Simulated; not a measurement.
**Ga: biaxial against axial strain**

Aim: for Ga, strain the cell in the xy plane and along z independently.

Method: DFT r2SCAN, scalar-relativistic, plane waves, PAW.

## 1. The system as given

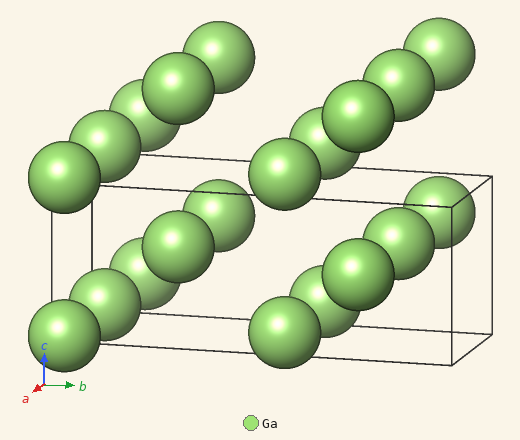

The starting structure, seen slightly off an axis (gallium green). 2×1×2 cells are drawn. The cell drawn here is the conventional one.

As a file:

```cif
data_structure
_symmetry_space_group_name_H-M 'P 1'
_symmetry_Int_Tables_number 1
_cell_length_a 4.3159
_cell_length_b 4.3159
_cell_length_c 3.1700
_cell_angle_alpha 90.000
_cell_angle_beta 90.000
_cell_angle_gamma 140.737
_cell_volume 37.37
loop_
_atom_site_label
_atom_site_type_symbol
_atom_site_fract_x
_atom_site_fract_y
_atom_site_fract_z
_atom_site_occupancy
Ga1 Ga 0.86700 0.13300 0.25000 1
Ga2 Ga 0.13300 0.86700 0.75000 1
```

No relaxation comes first: the listed cell is the starting point.

## 2. The reference cell

The reference gives a free energy of -7580.3409 eV, pressure -1.49 GPa, largest force 0.242 eV/Å and gap on the mesh none (metal). It was computed beforehand with the settings of the runs below.

## 3. Next: biaxial against axial strain

The cell is strained by p along both x and y and by q along z, with fractional coordinates fixed.

## 4. Point p = -0.030, q = -0.030

input.yaml reads:

```yaml
crystal:
  lattice:
    - [1.4065, -3.94305, 0.0]
    - [1.4065, 3.94305, 0.0]
    - [0.0, 0.0, 3.0749]
  atoms:
    - { symbol: Ga, position: [0.867, 0.133, 0.25] }
    - { symbol: Ga, position: [0.133, 0.867, 0.75] }
basis:
  ecutwfc: 500
kpoints:
  mp_grid: { grid: [18, 18, 16] }
hamiltonian:
  xc: r2scan
scf:
  occupations: { method: gaussian, width: 0.15 }
output:
  forces: true
  stress: true
  eigenvalues: true
```

The run is started by

```sh
dft run input.yaml --threads 1 --pin off --max-ram 2560MiB --backend cpu --events-out ev --progress --plain --runs-dir out
```

Log, cut to the lines that bear on the results:

```text
Warning: RAYON_NUM_THREADS=1 ignored (pool sized by the plan → 1); use --threads N
[...]
Pseudopotentials: kind: paw
Pseudopotential: Ga, paw, valence charge 13, recommended cutoff 500 eV (meta_gga), Ga.paw
Functional definition: r2SCAN
[...]
Crystal: 2 atoms, lattice volume = 34.106 Å³
Basis set: ecut = 500 eV, 893 PW (Γ), exchange–correlation on 128×128×96 points (64 copies of the dense FFT grid, shifted against one another)
Bands: 17, of which v1, the nominal top of the filled ones, is band 13 counted from 1 (12 counted from 0)
Symmetry: 8 space group operations
Space group: Cmcm (ITA 63), of the structure as read, at distance tolerance 3.2e-5 Å
k-points: 819 of 5184
[...]
SCF iter   1: F=—  HF=-7580.296130 eV  |F-HF|=—  |Δ(HF+E_count)|=         —  Δρ=1.14e-2  dr2=1.81e-2  dr2_τ=2.12e-3  ethr=1.77e-3  ⟨swp⟩=5.0  Hψ=64410  notcnv=0
[...]
SCF iter   7: F=-7580.315996 eV  HF=-7580.315996 eV  |F-HF|=4.32e-9  |Δ(HF+E_count)|=   1.25e-7  Δρ=4.89e-6  dr2=1.56e-8  dr2_τ=5.38e-11  ethr=3.85e-10  ⟨swp⟩=5.5  Hψ=64752  notcnv=0
[...]
SCF converged after 7 iterations
Free energy (F): -7580.315996 eV
[...]
E sigma→0 (E₀):  -7580.312222 eV
Entropy (-TS):   -0.007549 eV (-3.774 meV/atom)
Fermi energy:    11.167229 eV
[...]
--- Forces (eV/Å), atoms counted from 1 ---
  atom   1  Ga     0.00000000     0.28547862     0.00000000
  atom   2  Ga     0.00000000    -0.28547862     0.00000000
[...]
--- Stress (GPa, compression-positive) ---
        1.223563       0.000000       0.000000
        0.000000       4.577343       0.000000
        0.000000       0.000000       7.619892
  P = ⅓ Tr σ = 4.4736 GPa (44.736 kbar)
--- Band table (eV; the first three rows and the last of 819) ---
  k-point 0: bands = ["-4.8457", "-4.7979", "-4.7113", "-4.7063", "-4.4422", "-4.4216", "-4.3848", "-4.3654", "-4.3646", "-4.1643", "-1.5046", "8.2793", "9.8270", "14.2441", "18.3222", "19.9179", "20.9102"]
[...]
```

It took 54 s on 1 thread of Arm Neoverse V1, shared host; peak memory 0.82 GiB.

## 5. p = -0.030, q = 0.000

input.yaml: that of step 4 with these lines changed.

```diff
@@ -4,3 +4,3 @@
     - [1.4065, 3.94305, 0.0]
-    - [0.0, 0.0, 3.0749]
+    - [0.0, 0.0, 3.17]
   atoms:
```

The run is started by

```sh
dft run input.yaml --threads 1 --pin off --max-ram 2560MiB --backend cpu --events-out ev --progress --plain --runs-dir out
```

Log, cut to the lines that bear on the results:

```text
[...]
SCF converged after 7 iterations
Free energy (F): -7580.353673 eV
[...]
E sigma→0 (E₀):  -7580.350224 eV
Entropy (-TS):   -0.006898 eV (-3.449 meV/atom)
Fermi energy:    10.658203 eV
[...]
--- Forces (eV/Å), atoms counted from 1 ---
  atom   1  Ga     0.00000000     0.24468144     0.00000000
  atom   2  Ga     0.00000000    -0.24468144     0.00000000
[...]
--- Stress (GPa, compression-positive) ---
        0.000234       0.000000       0.000000
        0.000000       2.128088       0.000000
        0.000000       0.000000       3.942320
  P = ⅓ Tr σ = 2.0235 GPa (20.235 kbar)
--- Band table (eV; the first three rows and the last of 819) ---
  k-point 0: bands = ["-5.2315", "-5.2131", "-5.1224", "-5.1186", "-4.8545", "-4.8462", "-4.8043", "-4.7922", "-4.7751", "-4.6014", "-1.6899", "8.1031", "9.4670", "13.1219", "17.2230", "19.7122", "20.6775"]
[...]
```

Run time: 54 s. Hardware: 1 thread of Arm Neoverse V1, shared host; peak memory 0.83 GiB.

## 6. p = -0.030, q = 0.030

input.yaml: that of step 5 with these lines changed.

```diff
@@ -4,3 +4,3 @@
     - [1.4065, 3.94305, 0.0]
-    - [0.0, 0.0, 3.17]
+    - [0.0, 0.0, 3.2651]
   atoms:
@@ -20 +20,5 @@
   eigenvalues: true
+  write_density: true
+  write_potential: true
+  elf: true
+  volumetric_format: npy
```

The run is started by

```sh
dft run input.yaml --threads 1 --pin off --max-ram 2560MiB --backend cpu --events-out ev --progress --plain --runs-dir out
```

Log, cut to the lines that bear on the results:

```text
Warning: RAYON_NUM_THREADS=1 ignored (pool sized by the plan → 1); use --threads N
[...]
Pseudopotentials: kind: paw
Pseudopotential: Ga, paw, valence charge 13, recommended cutoff 500 eV (meta_gga), Ga.paw
Functional definition: r2SCAN
[...]
Crystal: 2 atoms, lattice volume = 36.216 Å³
Basis set: ecut = 500 eV, 917 PW (Γ), exchange–correlation on 128×128×96 points (64 copies of the dense FFT grid, shifted against one another)
Bands: 17, of which v1, the nominal top of the filled ones, is band 13 counted from 1 (12 counted from 0)
Symmetry: 8 space group operations
Space group: Cmcm (ITA 63), of the structure as read, at distance tolerance 3.3e-5 Å
k-points: 819 of 5184
[...]
SCF iter   1: F=—  HF=-7580.351437 eV  |F-HF|=—  |Δ(HF+E_count)|=         —  Δρ=1.12e-2  dr2=1.83e-2  dr2_τ=1.56e-3  ethr=1.77e-3  ⟨swp⟩=5.0  Hψ=62798  notcnv=0
[...]
SCF iter   7: F=-7580.368912 eV  HF=-7580.368912 eV  |F-HF|=4.49e-10  |Δ(HF+E_count)|=   1.43e-7  Δρ=4.48e-6  dr2=1.01e-8  dr2_τ=5.19e-11  ethr=3.85e-10  ⟨swp⟩=9.4  Hψ=100265  notcnv=0
[...]
SCF converged after 7 iterations
Free energy (F): -7580.368912 eV
[...]
E sigma→0 (E₀):  -7580.365449 eV
Entropy (-TS):   -0.006928 eV (-3.464 meV/atom)
Fermi energy:    10.170595 eV
[...]
--- Forces (eV/Å), atoms counted from 1 ---
  atom   1  Ga     0.00000000     0.19122073     0.00000000
  atom   2  Ga     0.00000000    -0.19122073     0.00000000
[...]
--- Stress (GPa, compression-positive) ---
       -1.123240       0.000000       0.000000
        0.000000       0.483674       0.000000
        0.000000       0.000000       0.861161
  P = ⅓ Tr σ = 0.0739 GPa (0.739 kbar)
--- Band table (eV; the first three rows and the last of 819) ---
  k-point 0: bands = ["-5.6028", "-5.5996", "-5.5131", "-5.5092", "-5.2461", "-5.2458", "-5.2019", "-5.1945", "-5.1677", "-5.0154", "-1.8655", "7.9386", "9.0833", "12.1036", "16.2490", "19.5130", "20.4528"]
[...]
```

Wall time 68 s (1 thread of Arm Neoverse V1, shared host); peak memory 0.83 GiB.

The maps below are laid out on this run's own conventional cell (a, b, c = 2.813, 7.886, 3.265 Å).

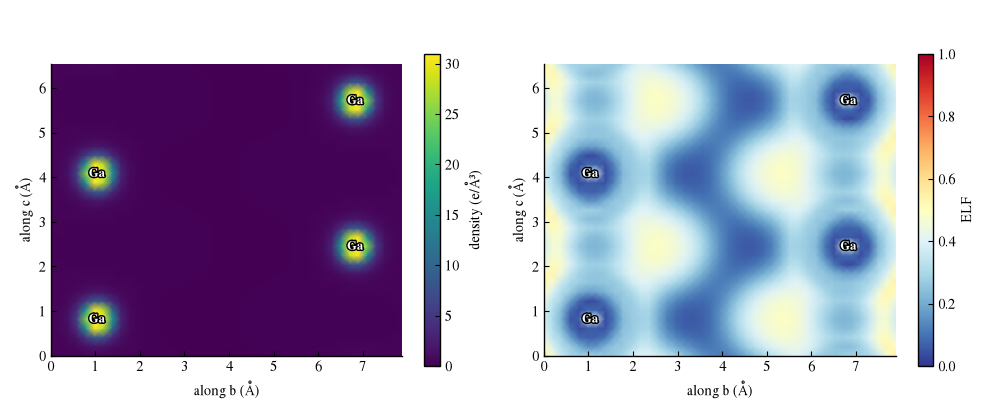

Density (left) and ELF (right) in a lattice plane of the grid's cell (edges 7.89 and 3.27 Å, at 0.000 of the third edge), which holds Ga. Only atoms in the plane are labelled; the density scale stops at 30.95 e/Å³. Both are smooth fields of the valence electrons: close to the nuclei they are not physical.

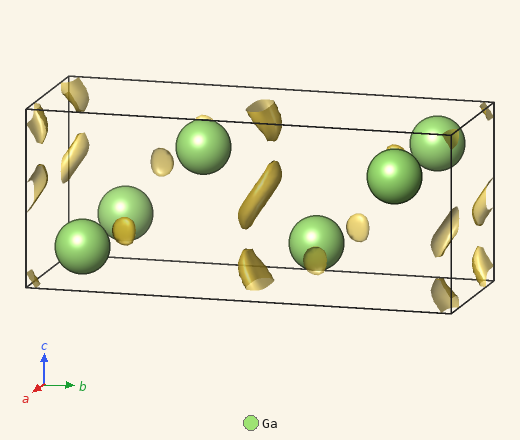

Surface of ELF = 0.48, drawn in one cell.

The highest ELF values outside the cores: 0.54 on the Ga–Ga line, 1.3 Å from Ga.

## 7. p = 0.000, q = -0.030

input.yaml: that of step 6 with these lines changed.

```diff
@@ -2,5 +2,5 @@
   lattice:
-    - [1.4065, -3.94305, 0.0]
-    - [1.4065, 3.94305, 0.0]
-    - [0.0, 0.0, 3.2651]
+    - [1.45, -4.065, 0.0]
+    - [1.45, 4.065, 0.0]
+    - [0.0, 0.0, 3.0749]
   atoms:
@@ -20,5 +20 @@
   eigenvalues: true
-  write_density: true
-  write_potential: true
-  elf: true
-  volumetric_format: npy
```

The run is started by

```sh
dft run input.yaml --threads 1 --pin off --max-ram 2560MiB --backend cpu --events-out ev --progress --plain --runs-dir out
```

Log, cut to the lines that bear on the results:

```text
[...]
SCF converged after 7 iterations
Free energy (F): -7580.327567 eV
[...]
E sigma→0 (E₀):  -7580.323445 eV
Entropy (-TS):   -0.008243 eV (-4.122 meV/atom)
Fermi energy:    10.261530 eV
[...]
--- Forces (eV/Å), atoms counted from 1 ---
  atom   1  Ga     0.00000000     0.26385403    -0.00000000
  atom   2  Ga    -0.00000000    -0.26385403     0.00000000
[...]
--- Stress (GPa, compression-positive) ---
       -2.508564       0.000000       0.000000
        0.000000       0.589597      -0.000000
        0.000000      -0.000000       3.183059
  P = ⅓ Tr σ = 0.4214 GPa (4.214 kbar)
--- Band table (eV; the first three rows and the last of 819) ---
  k-point 0: bands = ["-5.6063", "-5.5477", "-5.4847", "-5.4673", "-5.2645", "-5.2397", "-5.2111", "-5.2067", "-5.1923", "-5.0161", "-1.8777", "7.4359", "8.5984", "13.8976", "17.8394", "18.2307", "19.1952"]
[...]
```

It took 55 s on 1 thread of Arm Neoverse V1, shared host; peak memory 0.84 GiB.

## 8. p = 0.000, q = 0.030

input.yaml: that of step 7 with these lines changed.

```diff
@@ -4,3 +4,3 @@
     - [1.45, 4.065, 0.0]
-    - [0.0, 0.0, 3.0749]
+    - [0.0, 0.0, 3.2651]
   atoms:
```

The run is started by

```sh
dft run input.yaml --threads 1 --pin off --max-ram 2560MiB --backend cpu --events-out ev --progress --plain --runs-dir out
```

Log, cut to the lines that bear on the results:

```text
Warning: RAYON_NUM_THREADS=1 ignored (pool sized by the plan → 1); use --threads N
[...]
Pseudopotentials: kind: paw
Pseudopotential: Ga, paw, valence charge 13, recommended cutoff 500 eV (meta_gga), Ga.paw
Functional definition: r2SCAN
[...]
Crystal: 2 atoms, lattice volume = 38.491 Å³
Basis set: ecut = 500 eV, 961 PW (Γ), exchange–correlation on 128×128×96 points (64 copies of the dense FFT grid, shifted against one another)
Bands: 17, of which v1, the nominal top of the filled ones, is band 13 counted from 1 (12 counted from 0)
Symmetry: 8 space group operations
Space group: Cmcm (ITA 63), of the structure as read, at distance tolerance 3.4e-5 Å
k-points: 819 of 5184
[...]
SCF iter   1: F=—  HF=-7580.324346 eV  |F-HF|=—  |Δ(HF+E_count)|=         —  Δρ=1.10e-2  dr2=1.82e-2  dr2_τ=1.08e-3  ethr=1.77e-3  ⟨swp⟩=5.0  Hψ=62803  notcnv=0
[...]
SCF iter   7: F=-7580.337293 eV  HF=-7580.337293 eV  |F-HF|=3.63e-9  |Δ(HF+E_count)|=   1.16e-7  Δρ=5.61e-6  dr2=2.12e-8  dr2_τ=6.83e-11  ethr=3.85e-10  ⟨swp⟩=5.6  Hψ=64102  notcnv=0
[...]
SCF converged after 7 iterations
Free energy (F): -7580.337293 eV
[...]
E sigma→0 (E₀):  -7580.333259 eV
Entropy (-TS):   -0.008069 eV (-4.034 meV/atom)
Fermi energy:    9.356694 eV
[...]
--- Forces (eV/Å), atoms counted from 1 ---
  atom   1  Ga     0.00000000     0.21007206     0.00000000
  atom   2  Ga     0.00000000    -0.21007206     0.00000000
[...]
--- Stress (GPa, compression-positive) ---
       -4.351459       0.000000       0.000000
        0.000000      -3.243290       0.000000
        0.000000       0.000000      -1.619733
  P = ⅓ Tr σ = -3.0715 GPa (-30.715 kbar)
--- Band table (eV; the first three rows and the last of 819) ---
  k-point 0: bands = ["-6.3281", "-6.3213", "-6.2475", "-6.2340", "-6.0303", "-6.0279", "-5.9891", "-5.9839", "-5.9670", "-5.8240", "-2.2107", "7.1179", "7.9381", "11.7822", "15.7799", "17.8541", "18.7639"]
[...]
```

It took 56 s on 1 thread of Arm Neoverse V1, shared host; peak memory 0.87 GiB.

## 9. p = 0.030, q = -0.030

input.yaml: that of step 8 with these lines changed.

```diff
@@ -2,5 +2,5 @@
   lattice:
-    - [1.45, -4.065, 0.0]
-    - [1.45, 4.065, 0.0]
-    - [0.0, 0.0, 3.2651]
+    - [1.4935, -4.18695, 0.0]
+    - [1.4935, 4.18695, 0.0]
+    - [0.0, 0.0, 3.0749]
   atoms:
```

The run is started by

```sh
dft run input.yaml --threads 1 --pin off --max-ram 2560MiB --backend cpu --events-out ev --progress --plain --runs-dir out
```

Log, cut to the lines that bear on the results:

```text
[...]
SCF converged after 7 iterations
Free energy (F): -7580.294804 eV
[...]
E sigma→0 (E₀):  -7580.290377 eV
Entropy (-TS):   -0.008853 eV (-4.426 meV/atom)
Fermi energy:    9.425388 eV
[...]
--- Forces (eV/Å), atoms counted from 1 ---
  atom   1  Ga     0.00000000     0.23968667    -0.00000000
  atom   2  Ga    -0.00000000    -0.23968667     0.00000000
[...]
--- Stress (GPa, compression-positive) ---
       -4.687428       0.000000       0.000000
        0.000000      -2.499649      -0.000000
        0.000000      -0.000000      -0.405473
  P = ⅓ Tr σ = -2.5309 GPa (-25.309 kbar)
--- Band table (eV; the first three rows and the last of 819) ---
  k-point 0: bands = ["-6.3176", "-6.2489", "-6.2085", "-6.1813", "-6.0269", "-5.9979", "-5.9858", "-5.9775", "-5.9579", "-5.8039", "-2.2186", "6.6775", "7.4658", "13.5802", "16.7018", "17.4038", "17.6404"]
[...]
```

Wall time 64 s (1 thread of Arm Neoverse V1, shared host); peak memory 0.9 GiB.

## 10. p = 0.030, q = 0.000

input.yaml: that of step 9 with these lines changed.

```diff
@@ -4,3 +4,3 @@
     - [1.4935, 4.18695, 0.0]
-    - [0.0, 0.0, 3.0749]
+    - [0.0, 0.0, 3.17]
   atoms:
```

The run is started by

```sh
dft run input.yaml --threads 1 --pin off --max-ram 2560MiB --backend cpu --events-out ev --progress --plain --runs-dir out
```

Log, cut to the lines that bear on the results:

```text
Warning: RAYON_NUM_THREADS=1 ignored (pool sized by the plan → 1); use --threads N
[...]
Pseudopotentials: kind: paw
Pseudopotential: Ga, paw, valence charge 13, recommended cutoff 500 eV (meta_gga), Ga.paw
Functional definition: r2SCAN
[...]
Crystal: 2 atoms, lattice volume = 39.645 Å³
Basis set: ecut = 500 eV, 1001 PW (Γ), exchange–correlation on 144×144×96 points (64 copies of the dense FFT grid, shifted against one another)
Bands: 17, of which v1, the nominal top of the filled ones, is band 13 counted from 1 (12 counted from 0)
Symmetry: 8 space group operations
Space group: Cmcm (ITA 63), of the structure as read, at distance tolerance 3.4e-5 Å
k-points: 819 of 5184
[...]
SCF iter   1: F=—  HF=-7580.277108 eV  |F-HF|=—  |Δ(HF+E_count)|=         —  Δρ=1.08e-2  dr2=1.78e-2  dr2_τ=8.50e-4  ethr=1.77e-3  ⟨swp⟩=5.0  Hψ=63601  notcnv=0
[...]
SCF iter   7: F=-7580.286107 eV  HF=-7580.286107 eV  |F-HF|=6.44e-9  |Δ(HF+E_count)|=   2.31e-7  Δρ=9.05e-6  dr2=6.85e-8  dr2_τ=1.66e-10  ethr=3.85e-10  ⟨swp⟩=5.5  Hψ=64022  notcnv=0
[...]
SCF converged after 7 iterations
Free energy (F): -7580.286107 eV
[...]
E sigma→0 (E₀):  -7580.281683 eV
Entropy (-TS):   -0.008849 eV (-4.424 meV/atom)
Fermi energy:    9.012332 eV
[...]
--- Forces (eV/Å), atoms counted from 1 ---
  atom   1  Ga     0.00000000     0.21601507     0.00000000
  atom   2  Ga     0.00000000    -0.21601507     0.00000000
[...]
--- Stress (GPa, compression-positive) ---
       -5.786297       0.000000       0.000000
        0.000000      -4.155860       0.000000
        0.000000       0.000000      -1.946601
  P = ⅓ Tr σ = -3.9629 GPa (-39.629 kbar)
--- Band table (eV; the first three rows and the last of 819) ---
  k-point 0: bands = ["-6.6691", "-6.6302", "-6.5786", "-6.5552", "-6.3996", "-6.3840", "-6.3559", "-6.3524", "-6.3451", "-6.1966", "-2.3766", "6.5237", "7.1801", "12.4827", "16.3295", "16.5244", "17.4364"]
[...]
```

It took 65 s on 1 thread of Arm Neoverse V1, shared host; peak memory 0.92 GiB.

## 11. p = 0.030, q = 0.030

input.yaml: that of step 10 with these lines changed.

```diff
@@ -4,3 +4,3 @@
     - [1.4935, 4.18695, 0.0]
-    - [0.0, 0.0, 3.17]
+    - [0.0, 0.0, 3.2651]
   atoms:
@@ -20 +20,5 @@
   eigenvalues: true
+  write_density: true
+  write_potential: true
+  elf: true
+  volumetric_format: npy
```

The run is started by

```sh
dft run input.yaml --threads 1 --pin off --max-ram 2560MiB --backend cpu --events-out ev --progress --plain --runs-dir out
```

Log, cut to the lines that bear on the results:

```text
[...]
SCF converged after 7 iterations
Free energy (F): -7580.265357 eV
[...]
E sigma→0 (E₀):  -7580.260922 eV
Entropy (-TS):   -0.008869 eV (-4.435 meV/atom)
Fermi energy:    8.602791 eV
[...]
--- Forces (eV/Å), atoms counted from 1 ---
  atom   1  Ga     0.00000000     0.19432168     0.00000000
  atom   2  Ga     0.00000000    -0.19432168     0.00000000
[...]
--- Stress (GPa, compression-positive) ---
       -6.310767       0.000000       0.000000
        0.000000      -5.483500       0.000000
        0.000000       0.000000      -3.615091
  P = ⅓ Tr σ = -5.1365 GPa (-51.365 kbar)
--- Band table (eV; the first three rows and the last of 819) ---
  k-point 0: bands = ["-7.0059", "-6.9895", "-6.9318", "-6.9109", "-6.7544", "-6.7488", "-6.7159", "-6.7113", "-6.7044", "-6.5695", "-2.5264", "6.3802", "6.8777", "11.4876", "15.3624", "16.3513", "17.2365"]
[...]
```

Wall time 87 s (1 thread of Arm Neoverse V1, shared host); peak memory 0.91 GiB.

The maps below are laid out on this run's own conventional cell (a, b, c = 2.987, 8.374, 3.265 Å).

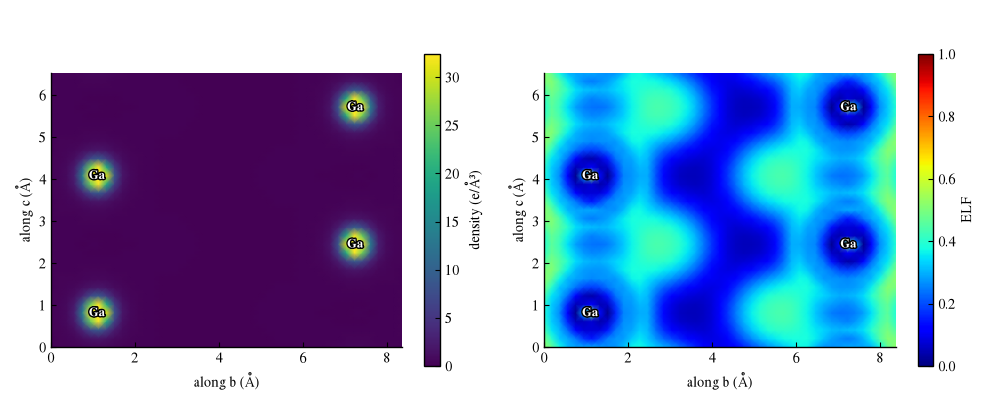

Density (left) and ELF (right) in a lattice plane of the grid's cell (edges 8.37 and 3.27 Å, at 0.000 of the third edge), which holds Ga. Only atoms in the plane are labelled; the density scale stops at 32.41 e/Å³. Both are smooth fields of the valence electrons: close to the nuclei they are not physical.

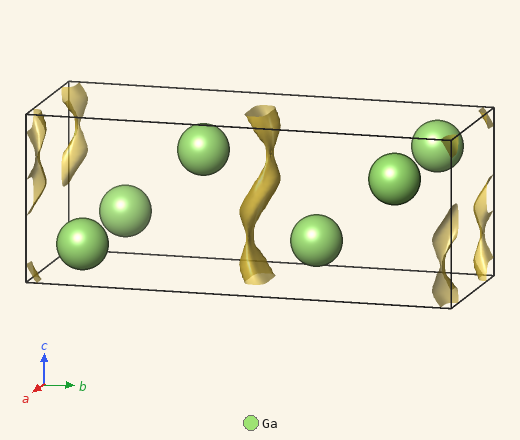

Surface of ELF = 0.46, drawn in one cell.

The highest ELF values outside the cores: 0.52 on the Ga–Ga line, 1.4 Å from Ga.

[end of part 1 of 2]
